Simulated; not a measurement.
Single-point calculation of ZrC

ZrC (Fm-3m, 2 atoms in the cell), computed with DFT, PBE, plane waves, PAW, no spin polarisation.

The structure derives from an entry of the Crystallography Open Database. Figures and captions count atoms from 1; the log counts them from 0 in places.

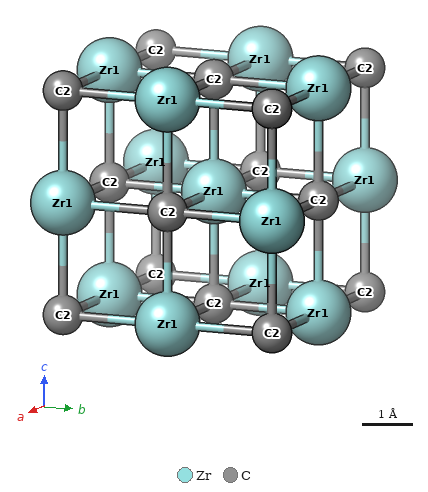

Figure 1. The structure (ball-and-stick view of the cell 4 times as large as that of the calculation, set on its symmetry axes, seen slightly off an axis; atoms are numbered from 1 in the order of the input). An atom can appear more than once, as a periodic image. Near neighbours in the periodic cell (some may lie outside the picture): Zr has 6 C at 2.33 Å; C has 6 Zr at 2.33 Å.

Input file
```yaml
crystal:
  lattice:
    - [0.0, 2.3306141875, 2.3306141875]
    - [2.3306141875, 0.0, 2.3306141875]
    - [2.3306141875, 2.3306141875, 0.0]
  atoms:
    - { symbol: Zr, position: [0.5, 0.5, 0.5] }
    - { symbol: C, position: [0.0, 0.0, 0.0] }
basis:
  ecutwfc: 420
kpoints:
  mp_grid: { grid: [5, 5, 5] }
hamiltonian:
  xc: pbe
scf:
  occupations: { method: tetrahedron }
output:
  forces: true
  eigenvalues: true
  stress: true
```

Run on 1 thread of Arm Neoverse V1, 24 GiB of memory available, shared host.

Launch command:
```bash
dft run input.yaml --threads 1 --pin off --max-ram 2560MiB --backend cpu --events-out ev --progress --plain --runs-dir out
```

Output
```
Warning: output.forces, output.stress, relax.cell or npt_langevin: where a Kohn–Sham band that disperses or a degenerate level is filled in part under the method tetrahedron, the forces or the stress that this run publishes need not agree with its energy (scf.occupations.method in the input reference, under Limitations); prefer a smearing scheme for the forces or the stress
Engine: dft, aarch64-unknown-linux-gnu
Pseudopotentials: kind: paw
Pseudopotential: Zr, paw, valence charge 12, recommended cutoff 420 eV (normal), Zr.paw
Pseudopotential: C, paw, valence charge 4, recommended cutoff 420 eV (normal), C.paw
Functional definition: PBE
  parameter kappa = 0.804
  parameter beta = 0.06672455060314922
  exchange = pbe_x(kappa = kappa, mu = beta*pi^2/3)
  correlation = pbe_c(beta = beta)
Crystal: 2 atoms, lattice volume = 25.319 Å³
Basis set: ecut = 420 eV, 531 PW (Γ), exchange–correlation on 48×48×48 points (8 copies of the dense FFT grid, shifted against one another)
Bands: 12, of which v1, the nominal top of the filled ones, is band 8 counted from 1 (7 counted from 0)
Symmetry: 48 space group operations
Space group: Fm-3m (ITA 225), of the structure as read, at distance tolerance 2.9e-5 Å
k-points: 10 of 125
Non-local potential: Zr, projectors of the file, l = 0: 3, l = 1: 2, l = 2: 2, l = 3: 2
Non-local potential: C, projectors of the file, l = 0: 2, l = 1: 2, l = 2: 1
PAW form: soft (Blöchl's): semilocal exchange-correlation on the pseudo side does not see the compensation charge
PAW one-centre angular grid: Zr, 590 points (default); XC on 64 Gauss nodes
PAW one-centre angular grid: C, 110 points (default); XC on 64 Gauss nodes
Initial density: superposition of atomic densities (neutral atoms: chi_scale 0, normalization atom), corrected by the library's trained network
Initial wavefunctions: pseudopotential atomic-orbital guess
Functional: x = pbe(κ = 0.804, μ = 0.2195149727645171), c = pbe(β = 0.06672455060314922)
SCF iter   1: F=—  HF=-4436.421477 eV  |F-HF|=—  |Δ(HF+E_count)|=         —  Δρ=2.58e-3  dr2=2.27e-3  ethr=1.77e-3  ⟨swp⟩=5.7  Hψ=618  notcnv=0
preconditioner: auto → none  [metal: no gap  n_scr=8 (ndim 8)  ℏωp=27.6 eV  f_vac=0.000  sad-step TF]
SCF iter   2: F=—  HF=-4436.420762 eV  |F-HF|=—  |Δ(HF+E_count)|=   7.16e-4  Δρ=6.25e-4  dr2=4.31e-5  ethr=1.42e-5  ⟨swp⟩=2.3  Hψ=276  notcnv=0
SCF iter   3: F=—  HF=-4436.420791 eV  |F-HF|=—  |Δ(HF+E_count)|=   2.88e-5  Δρ=2.98e-4  dr2=8.73e-6  ethr=2.70e-7  ⟨swp⟩=2.3  Hψ=203  notcnv=0
SCF iter   4: F=-4436.420803 eV  HF=-4436.420803 eV  |F-HF|=1.46e-8  |Δ(HF+E_count)|=   1.27e-5  Δρ=2.08e-5  dr2=5.71e-8  ethr=6.25e-10  ⟨swp⟩=3.2  Hψ=505  notcnv=0
SCF 1 converged in 4 iterations: F = -4436.420803 eV  dr2 = 5.71e-8
  greatest PAW one-centre occupation: 0.996 electrons in one spin orbital (limit 2), on the Zr atom at site 0 (counted from 0), in its partial waves of l = 0
SCF converged after 4 iterations
Stability not checked: this state was not tested for a lower state beside it, because cold or Methfessel-Paxton smearing, or corrected tetrahedra, fill the levels in a way that the test cannot read (fill_not_monotonic; see scf.lower_state_search)
Free energy (F): -4436.420803 eV
Harris-Foulkes:  -4436.420803 eV  (|F-HF|=1.46e-8)
Internal energy: -4436.406643 eV  (E = F + TS)
E sigma→0 (E₀):  -4436.420803 eV
Entropy (-TS):   -0.014160 eV (-7.080 meV/atom)
Fermi energy:    15.463222 eV
--- Per-component energies (eV) ---
  E_band       = -41.438165
  E_kinetic    = 424.569929
  E_local      = -581.907499  (includes V_loc(G=0)·N_el)
  E_nonlocal   = 104.510896
  E_hartree    = 175.263728
  E_xc         = -212.023053
  E_vxc        = -253.564985  (∫ρ·V_xc dr)
  E_paw        = -3052.132794  (= ΣΔE_a)
  E_vpaw       = -85.569913  (= ΣTr[D̂ρ^β])
  E_aug_tail   = 0.000035  (compensation charges beyond the density's cutoff)
  E_ewald      = -1294.687884
  E_smearing   = -0.014160  (= −TS)
  E_closure    = 0.000000  (closes the sum)
  Σ components = -4436.420803   (vs F -4436.420803, Δ=0.00e0)
--- Forces (eV/Å), atoms counted from 1 ---
  atom   1  Zr     0.00000000    -0.00000000    -0.00000000
  atom   2  C     -0.00000000     0.00000000    -0.00000000
  max |Σ_I F_I| component: 2.60e-29 eV/Å
--- Stress (GPa, compression-positive) ---
        7.581467       0.000000       0.000000
        0.000000       7.581467       0.000000
       -0.000000       0.000000       7.581467
  P = ⅓ Tr σ = 7.5815 GPa (75.815 kbar)
--- Band table (eV; the first three rows and the last of 10) ---
  k-point 0: bands = ["-32.7168", "-10.4121", "-10.4121", "-10.4121", "3.9106", "16.2542", "16.2542", "16.2542", "16.3914", "16.3914", "16.3914", "18.1747"]
  k-point 1: bands = ["-32.6777", "-10.7531", "-10.4418", "-10.4418", "4.7915", "13.3089", "13.9959", "13.9959", "17.4481", "17.4481", "17.8205", "21.2442"]
  k-point 2: bands = ["-32.6137", "-11.2634", "-10.4891", "-10.4891", "6.6240", "10.4997", "12.4790", "12.4790", "19.4393", "19.4393", "19.6540", "23.3053"]
  k-point 9: bands = ["-32.5745", "-11.0792", "-10.8603", "-10.6646", "5.8848", "11.9989", "12.9752", "13.1625", "17.7508", "19.6358", "21.0135", "21.9417"]
```

Key numbers

| quantity | value |
| --- | --- |
| outcome | converged |
| space group (tolerance 0.01 Å) | Fm-3m (225) |
| electrons treated | 16 |
| free energy | −4436.4208 eV |
| Fermi energy | 15.463 eV |
| gap on the k-point mesh | none (metallic) |
| pressure | 7.58 GPa |
| largest force (length of the vector) | under 0.001 eV/Å |
| peak memory | 0.25 GiB |

Notes

Settings chosen away from the usual ones: kpoints.mp_grid.grid set to [5, 5, 5] (from [16, 16, 16]); scf.occupations.width removed; scf.occupations.method set to tetrahedron (from gaussian). These settings are looser than, or depart from, a standard set-up, so the numbers are not reference values for this system. Warnings of the run: forces and stress from tetrahedron occupations may miss the slope of the energy.
